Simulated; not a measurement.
# CH₅FO₂Si: single points with varied inputs

How do the results and run time of CH₅FO₂Si respond when the settings are drawn wide?

Program: an electronic-structure code, Gaussian basis. Level of theory: the settings change from run to run. These are calculated values, not measurements.

## 1. The relaxed structure

An earlier PBE0-D4 in a triple-zeta def2 set relaxation fixed the geometry.

SMILES `C[Si](O)(O)F`, 10 atoms, charge 0, spin multiplicity 1.

Atoms are counted from 1 here; the program's logs count them from 0.

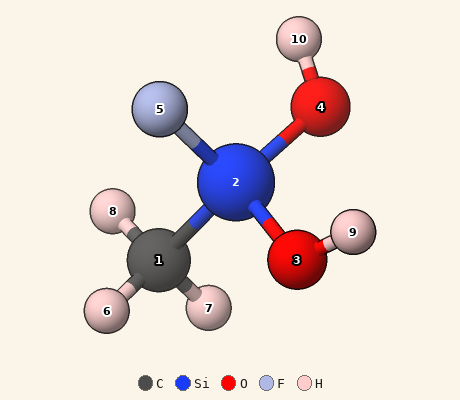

The geometry (carbon dark grey, silicon blue, oxygen red, fluorine light blue, hydrogen pink); atoms are numbered from 1 in the order of the file.

## 2. B97/cc-pVTZ

The input, in.yaml:

```yaml
crystal:
  periodic: [false, false, false]
  atoms:
    - {symbol: C, position_ang: [-1.006956, 0.446890, -0.840675]}
    - {symbol: Si, position_ang: [0.347490, 0.021935, 0.328143]}
    - {symbol: O, position_ang: [-0.317427, -0.419153, 1.744183]}
    - {symbol: O, position_ang: [1.330744, -1.187389, -0.168211]}
    - {symbol: F, position_ang: [1.274476, 1.313590, 0.517559]}
    - {symbol: H, position_ang: [-1.643641, 1.228872, -0.421422]}
    - {symbol: H, position_ang: [-1.627054, -0.429035, -1.040732]}
    - {symbol: H, position_ang: [-0.605045, 0.807777, -1.789902]}
    - {symbol: H, position_ang: [0.238814, -0.877270, 2.375961]}
    - {symbol: H, position_ang: [2.091800, -0.957218, -0.702007]}
basis:
  gaussian: {orbitals: cc-pVTZ}
hamiltonian: {xc: {name: B97}}
output: {forces: true}
```

Run with:

```bash
$ dft run in.yaml --threads 2 --pin off --events-out ev --progress --plain --max-ram 22528MiB --backend cpu
```

Standard output, cut to the lines that bear on the results:

```text
Functional definition: B97
  name "B97"
  cite "Becke, J. Chem. Phys. 107, 8554 (1997) doi:10.1063/1.475007"
[...]
      + integral(e_c_pw_opposite_spin*poly(b97_u_opposite, cos0, cos1, cos2))
1228 factors; their error is unknown
[...]
mean field -15811.88963970 eV, -581.0762265753 hartree, gradient 6.4e-5 eV, S^2 0.000000; 0 other end points of the search recorded, 0 dependent functions left out
[...]
reference -15811.88966334 eV, -581.0762274439 hartree; 25, 25 occupied and 199, 199 virtual orbitals, 1228 factors
Total energy: -15811.88966334 eV, -581.0762274439 hartree
Atom 0 at    -1.006956     0.446890    -0.840675 Å, force    -0.180488     0.052286    -0.143835 eV/Å
Atom 1 at     0.347490     0.021935     0.328143 Å, force    -0.147249    -0.039978    -0.148355 eV/Å
Atom 2 at    -0.317427    -0.419153     1.744183 Å, force    -0.227027    -0.137550     0.438023 eV/Å
Atom 3 at     1.330744    -1.187389    -0.168211 Å, force     0.289080    -0.378279    -0.147435 eV/Å
Atom 4 at     1.274476     1.313590     0.517559 Å, force     0.328918     0.479830     0.072955 eV/Å
Atom 5 at    -1.643641     1.228872    -0.421422 Å, force    -0.032605     0.021918    -0.010427 eV/Å
Atom 6 at    -1.627054    -0.429035    -1.040732 Å, force    -0.035164    -0.008944    -0.024161 eV/Å
Atom 7 at    -0.605045     0.807777    -1.789902 Å, force    -0.010551     0.012767    -0.034577 eV/Å
Atom 8 at     0.238814    -0.877270     2.375961 Å, force     0.005999    -0.000455     0.009539 eV/Å
Atom 9 at     2.091800    -0.957218    -0.702007 Å, force     0.009086    -0.001594    -0.011727 eV/Å
Dipole moment:     0.131962    -0.123578    -0.158047 e Å
```

It took 8.5 s on 2 threads of AMD EPYC 7R13, shared host; peak memory 0.65 GiB.

Largest force 0.586 eV/Å, dipole 1.15 D.

## 3. CCSD(T)/cc-pVTZ

This run has 2 DIIS vectors.

in.yaml, as its differences from that of step 2:

```diff
@@ -15,3 +15,3 @@
   gaussian: {orbitals: cc-pVTZ}
-hamiltonian: {xc: {name: B97}}
-output: {forces: true}
+hamiltonian: {xc: {name: HF}}
+correlation: {method: ccsd_t, diis_vectors: 2}
```

Run with:

```bash
$ dft run in.yaml --threads 2 --pin off --events-out ev --progress --plain --max-ram 22528MiB --backend cuda --devices 0, --max-vram 18GiB
```

Standard output, cut to the lines that bear on the results:

```text
Functional definition: HF
  name "HF"
  cite "Fock, Z. Phys. 61, 126 (1930) doi:10.1007/BF01340294"
  parent pbe
[...]
1305 factors; integrals over basis functions are off by at most 9.9e-4 eV
[...]
mean field -15761.10299529 eV, -579.2098518175 hartree, gradient 1.6e-6 eV, S^2 0.000000; 0 other end points of the search recorded, 0 dependent functions left out
9 core orbitals not correlated: weight in the atoms' cores, before any rotation towards them, 1.000 or more for the frozen orbitals, at most 0.000 for the correlated occupied ones
reference -15761.10299529 eV, -579.2098518175 hartree; 16, 16 occupied and 199, 199 virtual orbitals, 1305 factors
second order -27.95579897 eV of doubles, -0.00000000 eV of singles
cycle   1  -27.89488734 eV  change    6.1e-2 eV  update   9.7e-2
[...]
cycle  10  -28.54285991 eV  change    2.3e-5 eV  update   8.3e-6
perturbative correction -0.95482642 eV, -0.0350892236 hartree
Total energy: -15790.60068162 eV, -580.2938717958 hartree
```

Run time: 5 s. Hardware: 1 × H100 (card shared with other runs) with 2 threads of AMD EPYC 7R13, shared host; peak host memory 0.82 GiB.

T1 0.011.

## 4. BLYP/ANO-RCC-VTZP

Set apart from the defaults: charge -1, multiplicity 2, coordinates scaled by 0.96.

The input, in.yaml:

```yaml
crystal:
  periodic: [false, false, false]
  atoms:
    - {symbol: C, position_ang: [-0.966677, 0.429014, -0.807048]}
    - {symbol: Si, position_ang: [0.333590, 0.021057, 0.315017]}
    - {symbol: O, position_ang: [-0.304730, -0.402387, 1.674415]}
    - {symbol: O, position_ang: [1.277515, -1.139894, -0.161483]}
    - {symbol: F, position_ang: [1.223497, 1.261046, 0.496857]}
    - {symbol: H, position_ang: [-1.577896, 1.179717, -0.404565]}
    - {symbol: H, position_ang: [-1.561972, -0.411873, -0.999102]}
    - {symbol: H, position_ang: [-0.580843, 0.775466, -1.718306]}
    - {symbol: H, position_ang: [0.229262, -0.842179, 2.280923]}
    - {symbol: H, position_ang: [2.008128, -0.918929, -0.673927]}
basis:
  gaussian: {orbitals: ANO-RCC-VTZP}
total_charge: -1
magnetization: {spin_polarized: true, initial_magnetization: 1}
hamiltonian: {xc: {name: BLYP}}
```

Run with:

```bash
$ dft run in.yaml --threads 2 --pin off --events-out ev --progress --plain --max-ram 22528MiB --backend cpu
```

Standard output:

```text
Functional definition: BLYP
  name "BLYP"
  cite "Becke, Phys. Rev. A 38, 3098 (1988) doi:10.1103/PhysRevA.38.3098"
  cite "Lee, Yang & Parr, Phys. Rev. B 37, 785 (1988) doi:10.1103/PhysRevB.37.785"
  parameter beta = 0.0042
  parameter a = 0.04918
  parameter b = 0.132
  parameter c = 0.2533
  parameter d = 0.349
  exchange = b88_x(beta = beta)
  correlation = lyp_c(a = a, b = b, c = c, d = d)
1492 factors; their error is unknown
mean field evaluation 1: about -15822.2054 eV, gradient 6.1e1 eV
mean field evaluation 2: about -15784.5163 eV, gradient 1.1e2 eV
mean field evaluation 4: about -15835.5576 eV, gradient 1.0e1 eV
mean field evaluation 8: about -15836.0019 eV, gradient 1.0e-1 eV
mean field evaluation 16: about -15835.9571 eV, gradient 2.7e-3 eV
mean field evaluation 32: about -15835.8595 eV, gradient 1.4e0 eV
mean field -15835.95712178 eV, -581.9606902281 hartree, gradient 1.9e-5 eV, S^2 0.750056; 5 other end points of the search recorded, 0 dependent functions left out
reference -15835.95741727 eV, -581.9607010873 hartree; 26, 25 occupied and 198, 199 virtual orbitals, 1492 factors
Total energy: -15835.95741727 eV, -581.9607010873 hartree
Relativity: scalar
```

Run time: 16 s. Hardware: 2 threads of AMD EPYC 7R13, shared host; peak memory 0.69 GiB.

⟨S²⟩ 0.750.

## 5. B3LYP5/def2-TZVPP

This run has atoms shaken by 0.08 Å.

The input, in.yaml:

```yaml
crystal:
  periodic: [false, false, false]
  atoms:
    - {symbol: C, position_ang: [-0.870963, 0.400944, -0.796344]}
    - {symbol: Si, position_ang: [0.368575, -0.052165, 0.466449]}
    - {symbol: O, position_ang: [-0.456268, -0.438163, 1.832835]}
    - {symbol: O, position_ang: [1.407575, -1.170523, -0.259055]}
    - {symbol: F, position_ang: [1.152587, 1.298660, 0.646686]}
    - {symbol: H, position_ang: [-1.606983, 1.198262, -0.452110]}
    - {symbol: H, position_ang: [-1.630473, -0.422576, -0.962252]}
    - {symbol: H, position_ang: [-0.542396, 0.843710, -1.762260]}
    - {symbol: H, position_ang: [0.230643, -0.922401, 2.526935]}
    - {symbol: H, position_ang: [2.158760, -0.834945, -0.623116]}
basis:
  gaussian: {orbitals: def2-TZVPP}
hamiltonian: {xc: {name: B3LYP5}}
output: {forces: true}
```

Launched as before.

Standard output, cut to the lines that bear on the results:

```text
Functional definition: B3LYP5
  name "B3LYP5"
  cite "Stephens, Devlin, Chabalowski & Frisch, J. Phys. Chem. 98, 11623 (1994) doi:10.1021/j100096a001"
  cite "Becke, Phys. Rev. A 38, 3098 (1988) doi:10.1103/PhysRevA.38.3098"
  cite "Lee, Yang & Parr, Phys. Rev. B 37, 785 (1988) doi:10.1103/PhysRevB.37.785"
  cite "Vosko, Wilk & Nusair, Can. J. Phys. 58, 1200 (1980) doi:10.1139/p80-159"
[...]
1224 factors; their error is unknown
[...]
mean field -15810.95019596 eV, -581.0417026545 hartree, gradient 5.1e-5 eV, S^2 0.000000; 0 other end points of the search recorded, 0 dependent functions left out
[...]
reference -15810.95045123 eV, -581.0417120356 hartree; 25, 25 occupied and 211, 211 virtual orbitals, 1224 factors
Total energy: -15810.95045123 eV, -581.0417120356 hartree
Atom 0 at    -0.870963     0.400944    -0.796344 Å, force    -3.153596     0.618359    -0.511556 eV/Å
Atom 1 at     0.368575    -0.052165     0.466449 Å, force    -0.522277    -0.475672    -2.076390 eV/Å
Atom 2 at    -0.456268    -0.438163     1.832835 Å, force     3.619332    -2.400762     2.466173 eV/Å
Atom 3 at     1.407575    -1.170523    -0.259055 Å, force    -3.946547    -0.815419     2.935605 eV/Å
Atom 4 at     1.152587     1.298660     0.646686 Å, force     1.177227     0.776040     0.655547 eV/Å
Atom 5 at    -1.606983     1.198262    -0.452110 Å, force     1.064554    -0.616261     0.174956 eV/Å
Atom 6 at    -1.630473    -0.422576    -0.962252 Å, force     1.120505     0.494306    -0.279826 eV/Å
Atom 7 at    -0.542396     0.843710    -1.762260 Å, force     0.214340    -0.800597     0.555627 eV/Å
Atom 8 at     0.230643    -0.922401     2.526935 Å, force    -2.854843     1.813244    -2.404116 eV/Å
Atom 9 at     2.158760    -0.834945    -0.623116 Å, force     3.281304     1.406761    -1.516020 eV/Å
Dipole moment:     0.220471    -0.126542     0.055522 e Å
```

Wall time 6 s (2 threads of AMD EPYC 7R13, shared host); peak memory 0.65 GiB.

Largest force 4.995 eV/Å, dipole 1.25 D.

## 6. revPBE/def2-mTZVP

Options: atoms shaken by 0.15 Å, D3(BJ) with three-body dispersion.

The input, in.yaml:

```yaml
crystal:
  periodic: [false, false, false]
  atoms:
    - {symbol: C, position_ang: [-0.917994, 0.699781, -0.900146]}
    - {symbol: Si, position_ang: [0.454804, 0.132237, 0.062770]}
    - {symbol: O, position_ang: [-0.382197, -0.433960, 1.842262]}
    - {symbol: O, position_ang: [1.303163, -1.286296, -0.225983]}
    - {symbol: F, position_ang: [1.391879, 1.182865, 0.380118]}
    - {symbol: H, position_ang: [-1.424410, 1.573972, -0.491613]}
    - {symbol: H, position_ang: [-1.660633, -0.065298, -1.311350]}
    - {symbol: H, position_ang: [-0.593490, 0.903591, -2.061359]}
    - {symbol: H, position_ang: [0.038509, -0.471165, 2.419400]}
    - {symbol: H, position_ang: [2.065652, -0.993248, -0.472480]}
basis:
  gaussian: {orbitals: def2-mTZVP}
hamiltonian: {xc: {name: revPBE}, dispersion: d3bjatm}
output: {forces: true}
```

Launched as before.

Standard output, cut to the lines that bear on the results:

```text
Functional definition: revPBE
  name "revPBE"
  cite "Zhang & Yang, Phys. Rev. Lett. 80, 890 (1998) doi:10.1103/PhysRevLett.80.890"
  cite "Perdew, Burke & Ernzerhof, Phys. Rev. Lett. 77, 3865 (1996) doi:10.1103/PhysRevLett.77.3865"
[...]
1065 factors; their error is unknown
[...]
mean field -15804.40646078 eV, -580.8012248223 hartree, gradient 5.9e-5 eV, S^2 0.000000; 0 other end points of the search recorded, 0 dependent functions left out
[...]
reference -15804.40651028 eV, -580.8012266414 hartree; 25, 25 occupied and 98, 98 virtual orbitals, 1065 factors
Total energy: -15804.84379891 eV, -580.8172967021 hartree
Atom 0 at    -0.917994     0.699781    -0.900146 Å, force    -1.392984    -0.555360    -5.221151 eV/Å
Atom 1 at     0.454804     0.132237     0.062770 Å, force    -6.665193    -9.106167     4.154069 eV/Å
Atom 2 at    -0.382197    -0.433960     1.842262 Å, force   -19.124330     3.002989   -30.439505 eV/Å
Atom 3 at     1.303163    -1.286296    -0.225983 Å, force    -8.240491    -1.790631     1.860752 eV/Å
Atom 4 at     1.391879     1.182865     0.380118 Å, force     6.132345     6.913441     1.631924 eV/Å
Atom 5 at    -1.424410     1.573972    -0.491613 Å, force    -0.125871     0.116486    -0.026639 eV/Å
Atom 6 at    -1.660633    -0.065298    -1.311350 Å, force     0.398935     0.406728     1.596407 eV/Å
Atom 7 at    -0.593490     0.903591    -2.061359 Å, force     0.031880     0.457548     2.492072 eV/Å
Atom 8 at     0.038509    -0.471165     2.419400 Å, force    20.230625    -1.642687    26.795287 eV/Å
Atom 9 at     2.065652    -0.993248    -0.472480 Å, force     8.755084     2.197653    -2.843216 eV/Å
Dipole moment:     0.276775     0.368164    -0.644292 e Å
```

It took 1.8 s on 2 threads of AMD EPYC 7R13, shared host; peak memory 0.44 GiB.

Largest force 36.074 eV/Å, dipole 3.80 D.

[end of part 1 of 2]
